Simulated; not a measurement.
## Fermi-contact shifts in Na3FeP2O8

Wanted: contact shifts and dipolar anisotropies of 31P, 23Na and 17O in paramagnetic Na3FeP2O8 at 340 K.

Main program and level: unnamed code; DFT, PBEsol+U, plane-wave PAW, default files (PAW set soft_2), collinear spin, scalar-relativistic.

## 1. Set-up

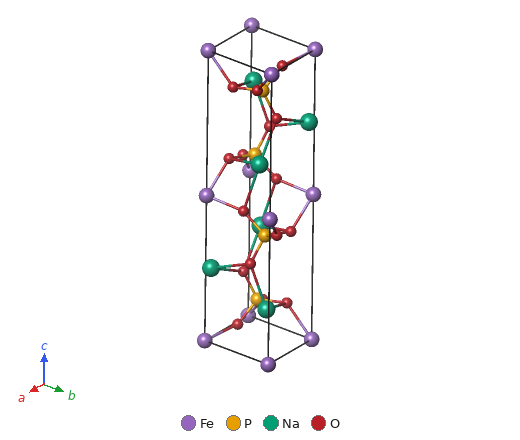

The starting structure, seen slightly off an axis (iron purple, phosphorus orange, sodium teal, oxygen red). Bonds to atoms that aren't drawn are left out. Some periodic images of atoms are drawn too.

The cell is a computed entry of the Materials Project; it need not be the form that is stable at ambient conditions. The atoms were relaxed beforehand at this level of theory at fixed cell, with all moments parallel.

## 2. Saturated spin state

The hyperfine field is read from the state with all Fe moments parallel, which stands for the saturated paramagnet. A Hubbard U holds the open shell closer to the ion than the plain functional does, which changes how much spin reaches the ligands.

The input, input.yaml:

```yaml
crystal:
  lattice:
    - [4.601127, -2.543967, 0.0]
    - [4.601127, 2.543967, 0.0]
    - [-0.494938, 0.0, 14.065337]
  atoms:
    - { symbol: Fe, position: [0.0, 0.0, 0.5], spin: 5.0 }
    - { symbol: Fe, position: [0.0, 0.0, 0.0], spin: 5.0 }
    - { symbol: P, position: [0.6483081615, 0.6876931269, 0.3884511288] }
    - { symbol: P, position: [0.6876931269, 0.6483081615, 0.8884511288] }
    - { symbol: P, position: [0.3123068731, 0.3516918385, 0.1115488712] }
    - { symbol: P, position: [0.3516918385, 0.3123068731, 0.6115488712] }
    - { symbol: Na, position: [0.290518812, 0.3710214215, 0.3659397256] }
    - { symbol: Na, position: [0.6289785785, 0.709481188, 0.1340602744] }
    - { symbol: Na, position: [0.3710214215, 0.290518812, 0.8659397256] }
    - { symbol: Na, position: [0.709481188, 0.6289785785, 0.6340602744] }
    - { symbol: Na, position: [0.9495146679, 0.0504853321, 0.25] }
    - { symbol: Na, position: [0.0504853321, 0.9495146679, 0.75] }
    - { symbol: O, position: [0.7787627085, 0.5515981756, 0.2913252616] }
    - { symbol: O, position: [0.4484018244, 0.2212372915, 0.2086747384] }
    - { symbol: O, position: [0.2212372915, 0.4484018244, 0.7086747384] }
    - { symbol: O, position: [0.5515981756, 0.7787627085, 0.7913252616] }
    - { symbol: O, position: [0.4363337969, 0.7821335586, 0.9635286064] }
    - { symbol: O, position: [0.2178664414, 0.5636662031, 0.5364713936] }
    - { symbol: O, position: [0.5636662031, 0.2178664414, 0.0364713936] }
    - { symbol: O, position: [0.7821335586, 0.4363337969, 0.4635286064] }
    - { symbol: O, position: [0.8535972671, 0.2963220682, 0.8858635594] }
    - { symbol: O, position: [0.7036779318, 0.1464027329, 0.6141364406] }
    - { symbol: O, position: [0.1464027329, 0.7036779318, 0.1141364406] }
    - { symbol: O, position: [0.2963220682, 0.8535972671, 0.3858635594] }
    - { symbol: O, position: [0.9285996068, 0.7283191124, 0.9161135978] }
    - { symbol: O, position: [0.2716808876, 0.0714003932, 0.5838864022] }
    - { symbol: O, position: [0.0714003932, 0.2716808876, 0.0838864022] }
    - { symbol: O, position: [0.7283191124, 0.9285996068, 0.4161135978] }
magnetization:
  spin_polarized: true
kpoints:
  mp_grid: { grid: [5, 5, 2] }
scf:
  lower_state_search: "off"
  occupations: { method: fermi_dirac, width: 0.02 }
hamiltonian:
  xc: pbesol
  hubbard: [{ species: Fe, l: d, u_eff: 4 }]
output:
  efg:
    contact_densities: true
    quadrupole_moments_barn: { Na: 0.104, O: -0.02558 }
  forces: false
  write_density: true
  write_potential: true
  elf: true
  volumetric_format: npy
```

Started as:

```bash
> dft run input.yaml --threads 8 --pin off --max-ram 16384MiB --backend cpu --events-out ev --progress --plain --runs-dir out
```

Numbers of over 12 decimals in the logs are rounded to 6 here.

The program printed:

```text
[a pick of lines, long numbers rounded; other set-up, energy and force rows are left out]
Functional definition: PBEsol
Crystal: 28 atoms, lattice volume = 329.273 Å³
Basis set: ecut = 420 eV, 6447 PW (Γ)
Symmetry: 4 space group operations
Magnetic group: BNS 15.85 (UNI 92), of the structure as read, at distance tolerance 6.9e-5 Å
k-points: 18 of 50
Functional: x = pbesol(κ = 0.804, μ = 0.123457), c = pbesol(β = 0.046)
SCF iter   1: F=—  HF=-29711.534746 eV  |F-HF|=—  |Δ(HF+E_count)|=         —  Δρ=7.24e-2 (↑4.57e-2 ↓7.24e-2)  dr2=3.98e1  dr2_m=2.15e0  M=10.000 μB ∫|m|=10.000 μB  β_m=0.30  ethr=3.10e-3  ⟨swp⟩=6.9  Hψ=21180  notcnv=0  defer=53
preconditioner: auto → Resta (q_TF=auto, 2.515 Å⁻¹)  ε∞=3.6  [insulator: Δε(μ)=0.328 eV  Ē_g=14.963 eV  σ=0.020 eV  W_gap=1.00  n_scr=82 (ndim 8)  ℏωp=24.0 eV  f_vac=0.000  D(μ)=0.00/eV (n_scr^D=0)  ε∞_Penn≈3.6]
SCF iter   2: F=—  HF=-29705.144618 eV  |F-HF|=—  |Δ(HF+E_count)|=    6.39e0  Δρ=3.15e-2 (↑2.95e-2 ↓3.15e-2)  dr2=1.23e1  dr2_m=1.07e-1  M=10.000 μB ∫|m|=10.003 μB  β_m=1.00  ethr=3.10e-3  ⟨swp⟩=3.0  Hψ=9727  notcnv=0  defer=910
SCF iter   3: F=—  HF=-29703.144537 eV  |F-HF|=—  |Δ(HF+E_count)|=    2.00e0  Δρ=1.99e-2 (↑1.99e-2 ↓1.94e-2)  dr2=5.43e0  dr2_m=1.75e-2  M=10.000 μB ∫|m|=10.021 μB  β_m=0.30  ethr=3.10e-3  ⟨swp⟩=3.3  Hψ=8330  notcnv=0  defer=913
SCF iter   4: F=—  HF=-29701.769837 eV  |F-HF|=—  |Δ(HF+E_count)|=    1.37e0  Δρ=1.11e-2 (↑7.26e-3 ↓1.11e-2)  dr2=7.15e-1  dr2_m=4.55e-2  M=10.000 μB ∫|m|=10.023 μB  β_m=0.30  ethr=2.69e-3  ⟨swp⟩=3.2  Hψ=8397  notcnv=0  defer=909
SCF iter   5: F=—  HF=-29701.667482 eV  |F-HF|=—  |Δ(HF+E_count)|=   1.02e-1  Δρ=5.45e-3 (↑5.45e-3 ↓4.98e-3)  dr2=3.34e-1  dr2_m=1.87e-3  M=10.000 μB ∫|m|=10.030 μB  β_m=1.00  ethr=3.54e-4  ⟨swp⟩=3.4  Hψ=9017  notcnv=0  defer=923
SCF iter   6: F=—  HF=-29701.643272 eV  |F-HF|=—  |Δ(HF+E_count)|=   2.42e-2  Δρ=2.67e-3 (↑2.67e-3 ↓1.94e-3)  dr2=3.57e-2  dr2_m=5.40e-3  M=10.000 μB ∫|m|=10.035 μB  β_m=0.30  ethr=1.65e-4  ⟨swp⟩=2.8  Hψ=7647  notcnv=0  defer=923
SCF iter   7: F=—  HF=-29701.669511 eV  |F-HF|=—  |Δ(HF+E_count)|=   2.62e-2  Δρ=3.45e-3 (↑9.84e-4 ↓3.45e-3)  dr2=3.85e-2  dr2_m=1.08e-2  M=10.000 μB ∫|m|=10.035 μB  β_m=0.30  ethr=1.77e-5  ⟨swp⟩=3.0  Hψ=7916  notcnv=0  defer=923
SCF iter   8: F=—  HF=-29701.675002 eV  |F-HF|=—  |Δ(HF+E_count)|=   5.49e-3  Δρ=9.63e-4 (↑9.63e-4 ↓9.08e-4)  dr2=8.42e-4  dr2_m=2.33e-3  M=10.000 μB ∫|m|=10.038 μB  β_m=1.00  ethr=1.77e-5  ⟨swp⟩=2.4  Hψ=8297  notcnv=0  defer=923
SCF iter   9: F=—  HF=-29701.681340 eV  |F-HF|=—  |Δ(HF+E_count)|=   6.34e-3  Δρ=3.48e-4 (↑1.32e-4 ↓3.48e-4)  dr2=6.41e-4  dr2_m=8.87e-5  M=10.000 μB ∫|m|=10.042 μB  β_m=0.30  ethr=4.17e-7  ⟨swp⟩=2.1  Hψ=7804  notcnv=0  defer=923
SCF iter  10: F=—  HF=-29701.682605 eV  |F-HF|=—  |Δ(HF+E_count)|=   1.27e-3  Δρ=1.58e-4 (↑1.41e-4 ↓1.58e-4)  dr2=7.24e-5  dr2_m=3.41e-5  M=10.000 μB ∫|m|=10.043 μB  β_m=1.00  ethr=3.18e-7  ⟨swp⟩=2.1  Hψ=5938  notcnv=0  defer=923
SCF iter  11: F=—  HF=-29701.683573 eV  |F-HF|=—  |Δ(HF+E_count)|=   9.68e-4  Δρ=8.80e-5 (↑4.63e-5 ↓8.80e-5)  dr2=1.76e-5  dr2_m=8.73e-6  M=10.000 μB ∫|m|=10.043 μB  β_m=0.30  ethr=3.58e-8  ⟨swp⟩=2.3  Hψ=8291  notcnv=0  defer=923
SCF iter  12: F=—  HF=-29701.683990 eV  |F-HF|=—  |Δ(HF+E_count)|=   4.17e-4  Δρ=8.87e-5 (↑4.82e-5 ↓8.87e-5)  dr2=1.09e-5  dr2_m=1.07e-5  M=10.000 μB ∫|m|=10.044 μB  β_m=0.65  ethr=8.69e-9  ⟨swp⟩=2.1  Hψ=7551  notcnv=0  defer=923
SCF iter  13: F=—  HF=-29701.684554 eV  |F-HF|=—  |Δ(HF+E_count)|=   5.64e-4  Δρ=1.08e-4 (↑3.23e-5 ↓1.08e-4)  dr2=3.58e-5  dr2_m=9.45e-6  M=10.000 μB ∫|m|=10.044 μB  β_m=0.74  ethr=5.42e-9  ⟨swp⟩=3.0  Hψ=8350  notcnv=0  defer=923
SCF iter  14: F=—  HF=-29701.684559 eV  |F-HF|=—  |Δ(HF+E_count)|=   5.36e-6  Δρ=5.10e-5 (↑3.67e-5 ↓5.10e-5)  dr2=1.66e-5  dr2_m=1.02e-6  M=10.000 μB ∫|m|=10.044 μB  β_m=0.69  ethr=5.42e-9  ⟨swp⟩=2.1  Hψ=7577  notcnv=0  defer=923
SCF iter  15: F=—  HF=-29701.684559 eV  |F-HF|=—  |Δ(HF+E_count)|=   6.64e-7  Δρ=2.25e-5 (↑1.38e-5 ↓2.25e-5)  dr2=3.15e-6  dr2_m=1.64e-7  M=10.000 μB ∫|m|=10.044 μB  β_m=0.65  ethr=5.42e-9  ⟨swp⟩=2.0  Hψ=7281  notcnv=0  defer=923
SCF iter  16: F=—  HF=-29701.684558 eV  |F-HF|=—  |Δ(HF+E_count)|=   2.67e-7  Δρ=7.29e-6 (↑4.00e-6 ↓7.29e-6)  dr2=3.35e-7  dr2_m=2.48e-8  M=10.000 μB ∫|m|=10.044 μB  β_m=0.71  ethr=1.56e-9  ⟨swp⟩=2.1  Hψ=6114  notcnv=0  defer=923
SCF iter  17: F=-29701.684558 eV  HF=-29701.684558 eV  |F-HF|=4.53e-9  |Δ(HF+E_count)|=   1.23e-8  Δρ=1.44e-6 (↑7.69e-7 ↓1.44e-6)  dr2=2.00e-8  dr2_m=1.02e-9  M=10.000 μB ∫|m|=10.044 μB  ethr=4.95e-11  ⟨swp⟩=14.3  Hψ=25302  notcnv=0
SCF 1 converged in 17 iterations: F = -29701.684558 eV  dr2 = 2.00e-8
SCF converged after 17 iterations
Magnetization: 10.0000 μB (106.0000 up, 96.0000 down)
Absolute magnetization: 10.0446 μB (∫|ρ↑−ρ↓|, with the PAW one-centre terms)
[...]
electrostatic potential = -978.501927 V   contact ρ = 5875.876855 e/Å³   contact ρ_s (e/Å³): all electrons +0.010603, valence +0.010596
  atom  11  Na V_zz =    +1.108980   η = 0.1004   by run symmetry: allowed   C_q = +2.7888 MHz
            electrostatic potential = -978.451035 V   contact ρ = 5875.789572 e/Å³   contact ρ_s (e/Å³): all electrons +0.013686, valence +0.013466
  atom  12  Na V_zz =    +1.108980   η = 0.1004   by run symmetry: allowed   C_q = +2.7888 MHz
            electrostatic potential = -978.451035 V   contact ρ = 5875.789572 e/Å³   contact ρ_s (e/Å³): all electrons +0.013686, valence +0.013466
  atom  13  O  V_zz =    +7.807836   η = 0.1469   by run symmetry: allowed   C_q = -4.8293 MHz
            electrostatic potential = -620.845440 V   contact ρ = 2143.109568 e/Å³   contact ρ_s (e/Å³): all electrons +0.028380, valence +0.067948
  atom  14  O  V_zz =    +7.807836   η = 0.1469   by run symmetry: allowed   C_q = -4.8293 MHz
            electrostatic potential = -620.845440 V   contact ρ = 2143.109568 e/Å³   contact ρ_s (e/Å³): all electrons +0.028380, valence +0.067948
  atom  15  O  V_zz =    +7.807836   η = 0.1469   by run symmetry: allowed   C_q = -4.8293 MHz
            electrostatic potential = -620.845440 V   contact ρ = 2143.109568 e/Å³   contact ρ_s (e/Å³): all electrons +0.028380, valence +0.067948
  atom  16  O  V_zz =    +7.807836   η = 0.1469   by run symmetry: allowed   C_q = -4.8293 MHz
            electrostatic potential = -620.845440 V   contact ρ = 2143.109568 e/Å³   contact ρ_s (e/Å³): all electrons +0.028380, valence +0.067948
  atom  17  O  V_zz =   +10.032885   η = 0.1395   by run symmetry: allowed   C_q = -6.2056 MHz
            electrostatic potential = -620.260101 V   contact ρ = 2142.338823 e/Å³   contact ρ_s (e/Å³): all electrons +0.827956, valence +0.961631
  atom  18  O  V_zz =   +10.032885   η = 0.1395   by run symmetry: allowed   C_q = -6.2056 MHz
            electrostatic potential = -620.260101 V   contact ρ = 2142.338823 e/Å³   contact ρ_s (e/Å³): all electrons +0.827956, valence +0.961631
  atom  19  O  V_zz =   +10.032885   η = 0.1395   by run symmetry: allowed   C_q = -6.2056 MHz
            electrostatic potential = -620.260101 V   contact ρ = 2142.338823 e/Å³   contact ρ_s (e/Å³): all electrons +0.827956, valence +0.961631
  atom  20  O  V_zz =   +10.032885   η = 0.1395   by run symmetry: allowed   C_q = -6.2056 MHz
            electrostatic potential = -620.260101 V   contact ρ = 2142.338823 e/Å³   contact ρ_s (e/Å³): all electrons +0.827956, valence +0.961631
  atom  21  O  V_zz =    +8.857073   η = 0.2576   by run symmetry: allowed   C_q = -5.4783 MHz
            electrostatic potential = -620.036885 V   contact ρ = 2142.725455 e/Å³   contact ρ_s (e/Å³): all electrons +0.574702, valence +0.709823
  atom  22  O  V_zz =    +8.857073   η = 0.2576   by run symmetry: allowed   C_q = -5.4783 MHz
            electrostatic potential = -620.036885 V   contact ρ = 2142.725455 e/Å³   contact ρ_s (e/Å³): all electrons +0.574702, valence +0.709823
  atom  23  O  V_zz =    +8.857073   η = 0.2576   by run symmetry: allowed   C_q = -5.4783 MHz
            electrostatic potential = -620.036885 V   contact ρ = 2142.725455 e/Å³   contact ρ_s (e/Å³): all electrons +0.574702, valence +0.709823
  atom  24  O  V_zz =    +8.857073   η = 0.2576   by run symmetry: allowed   C_q = -5.4783 MHz
            electrostatic potential = -620.036885 V   contact ρ = 2142.725455 e/Å³   contact ρ_s (e/Å³): all electrons +0.574702, valence +0.709823
  atom  25  O  V_zz =    +9.658146   η = 0.2114   by run symmetry: allowed   C_q = -5.9738 MHz
            electrostatic potential = -620.110272 V   contact ρ = 2142.304046 e/Å³   contact ρ_s (e/Å³): all electrons +0.726491, valence +0.873632
  atom  26  O  V_zz =    +9.658146   η = 0.2114   by run symmetry: allowed   C_q = -5.9738 MHz
            electrostatic potential = -620.110272 V   contact ρ = 2142.304046 e/Å³   contact ρ_s (e/Å³): all electrons +0.726491, valence +0.873632
  atom  27  O  V_zz =    +9.658146   η = 0.2114   by run symmetry: allowed   C_q = -5.9738 MHz
            electrostatic potential = -620.110272 V   contact ρ = 2142.304046 e/Å³   contact ρ_s (e/Å³): all electrons +0.726491, valence +0.873632
  atom  28  O  V_zz =    +9.658146   η = 0.2114   by run symmetry: allowed   C_q = -5.9738 MHz
            electrostatic potential = -620.110272 V   contact ρ = 2142.304046 e/Å³   contact ρ_s (e/Å³): all electrons +0.726491, valence +0.873632
--- Band table (eV; the first three rows and the last of 36) ---
  k-point 0 ↑: bands = ["-86.1454", "-86.1454", "-52.2663", "-52.2663", "-52.2202", "-52.2202", "-52.1800", "-52.1800", "-44.0617", "-44.0616", "-44.0276", "-44.0276", "-44.0276", "-44.0275", "-16.1984", "-16.1905", "-16.1905", "-16.1819", "-16.1671", "-16.1668", "-16.1554", "-16.1540", "-16.1497", "-16.1481", "-16.1400", "-16.1378", "-16.1347", "-16.1343", "-16.1126", "-16.1067", "-16.0992", "-16.0869", "-15.4638",  [...]
  k-point 1 ↑: bands = ["-86.1454", "-86.1454", "-52.2663", "-52.2663", "-52.2202", "-52.2202", "-52.1800", "-52.1800", "-44.0617", "-44.0617", "-44.0276", "-44.0276", "-44.0276", "-44.0276", "-16.1918", "-16.1918", "-16.1889", "-16.1889", "-16.1668", "-16.1668", "-16.1547", "-16.1547", "-16.1490", "-16.1490", "-16.1388", "-16.1388", "-16.1345", "-16.1345", "-16.1096", "-16.1096", "-16.0939", "-16.0939", "-15.4166",  [...]
  k-point 2 ↑: bands = ["-86.1454", "-86.1454", "-52.2663", "-52.2663", "-52.2202", "-52.2202", "-52.1800", "-52.1800", "-44.0616", "-44.0616", "-44.0277", "-44.0276", "-44.0276", "-44.0276", "-16.2230", "-16.2088", "-16.1870", "-16.1867", "-16.1787", "-16.1755", "-16.1670", "-16.1633", "-16.1541", "-16.1526", "-16.1461", "-16.1455", "-16.1322", "-16.1321", "-16.1058", "-16.1027", "-16.0928", "-16.0877", "-15.3699",  [...]
  k-point 17 ↓: bands = ["-81.1293", "-81.1293", "-47.3502", "-47.3502", "-47.3121", "-47.3121", "-47.2869", "-47.2869", "-44.0610", "-44.0610", "-44.0273", "-44.0273", "-44.0272", "-44.0272", "-16.2234", "-16.2234", "-16.2215", "-16.2215", "-16.1951", "-16.1951", "-16.1670", "-16.1670", "-16.1511", "-16.1511", "-16.1350", "-16.1350", "-16.1303", "-16.1303", "-16.0899", "-16.0899", "-16.0883", "-16.0883", "-15.0491", [...]
Occupation matrices written to <dir>
[key lines of the parts left out:]
Free energy (F): -29701.684558 eV
Fermi energy:    5.774620 eV
```

It took 9.3 s on 8 threads of AMD EPYC 9R45, shared host; peak memory 2.8 GiB.

The cell holds 10.00 μB on 2 Fe, so S = 2.50. The contact field is B = (2μ₀/3) μB ρ_s, 7.769 T for 1 e/Å³, and A_iso = γB/(2πS) sums over all ions. The valence part leaves out the polarisation of the shells that the files keep in the core (H has none; for Li and Na most or all inner electrons count as valence):

```csv
site,atom,atoms in cell,links to Fe,field (T),valence part (T),A_iso (MHz)
P,3,4,"3 Fe through links of 129° (1), 143° (1) and 152° (1)",2.54,2.49,17.5
Na(1),7,4,"3 Fe through links of 83 to 92° (2), 94 to 97° (3) and 114° (1)",0.0824,0.0823,0.371
Na(2),11,2,2 Fe through links of 91° (2) and 102° (2),0.106,0.105,0.479
O(1),13,4,no Fe within 3.2 Å,0.220,0.528,-0.509
O(2),17,4,bonded to 1 Fe at 2.02 Å,6.43,7.47,-14.9
O(3),21,4,bonded to 1 Fe at 2.10 Å,4.47,5.51,-10.3
O(4),25,4,bonded to 1 Fe at 2.00 Å,5.64,6.79,-13.0
```

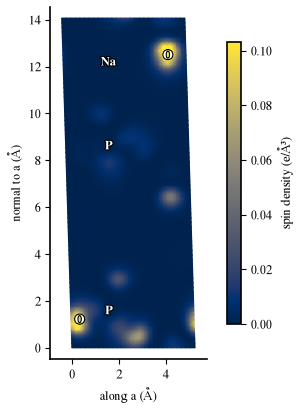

Spin density in the ac plane at fractional y = 0.312, with atoms of P and Na and O within 0.2 Å of it.

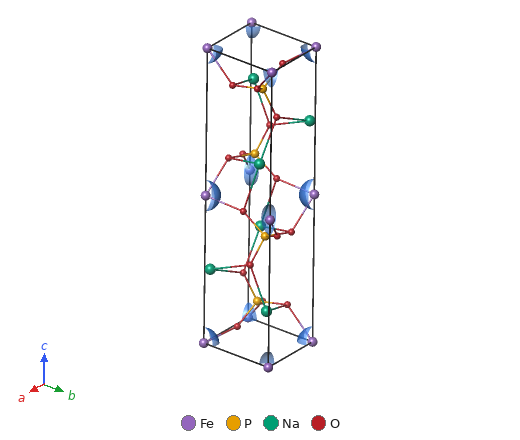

Surface of spin density = 0.59 e/Å³, which holds about 70 % of the integral of its size. Bonds to atoms that aren't drawn are left out.

(Continued in part 2 of 2.)

[Logs are printed without paths, hosts, clocks, repeated set-up lines and the standing remarks that a program may print on its own settings, such as how far it seeks lower states.]

[Hosts, paths, dates, database ids (printed as entryN), source tags and the programs' standing remarks are cut or masked in the printed files.]
